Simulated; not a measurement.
# MoS₂: electron bands

Two layers of MoS₂, with a = 3.185 Å in the plane. The plot shows bands computed with PBE and spin–orbit coupling (a plane-wave cutoff of 420 eV and 12 × 12 × 1 k-points). Dots are the computed points. Zero is the top of the valence band.

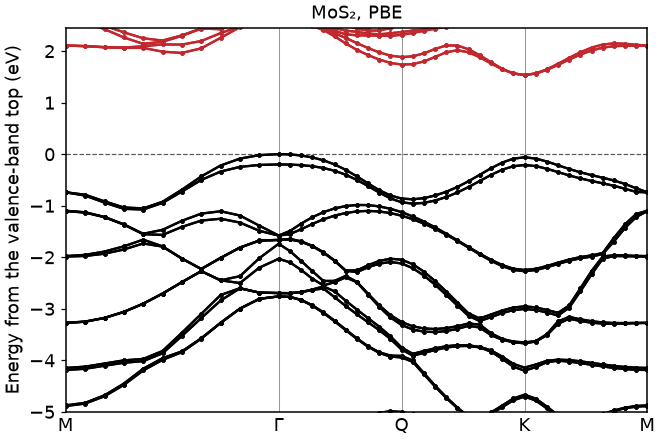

On the lines shown, the highest filled state is at Γ, the lowest empty one at K. That makes an indirect gap of 1.53 eV. Vertical transitions start at 1.60 eV, at K. Gaps from PBE tend to fall short of measured ones, often by a third or more.

| point | highest filled (eV) | lowest empty (eV) | difference (eV) |
| --- | --- | --- | --- |
| M | −0.74 | 2.11 | 2.85 |
| Γ | 0.00 | 2.59 | 2.59 |
| Q | −0.86 | 1.74 | 2.60 |
| K | −0.06 | 1.53 | 1.60 |

Some of these levels lie outside the frame of the plot.

Measured cost: 87 s on 4 threads of Intel Xeon at 2.50GHz (Skylake/Cascade Lake), shared host (SCF and bands, PBE, spin-orbit, MoS2, 6 atoms, k-mesh 12×12×1, cutoff 420 eV).
